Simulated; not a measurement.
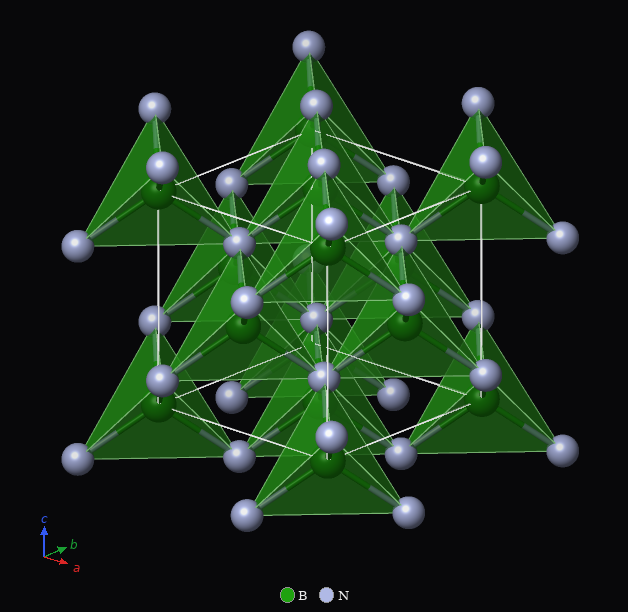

The crystal in a polyhedral representation, seen from a general direction. One conventional unit cell is framed, with atoms on its boundary repeated. Some atoms of the next cells are drawn as well.

BN, space group F-43m (No. 216), a = 3.62 Å, b = 3.62 Å, c = 3.62 Å, α = 90.00°, β = 90.00°, γ = 90.00°.

Method used: unnamed code, DFT PBE, scalar-relativistic, plane waves, PAW. It ran with plane waves up to 420 eV, k-points about 0.25 Å⁻¹ apart, Gaussian smearing of 0.02 eV, no spin polarisation.

**Classify it as metallic or gapped, with the value.**

An insulator at this level, with a gap of 4.46 eV.

**What pressure does the calculation give for this cell?**

The computed pressure is 0.0 GPa, close to zero.

Provenance: a structure listed in the Materials Project, with elements exchanged, so it need not be a known form of the compound. Earlier steps of the study may have refined or changed the cell and positions. It was run through an electronic-structure code as a DFT input.

Cost: the run behind this (2 atoms in its input, 2 SCF iterations) took 2.1 s of wall time on one thread of Intel Xeon Platinum 8375C (Ice Lake), with a peak memory of 0.32 GiB. The host was shared, and the program was a development build.
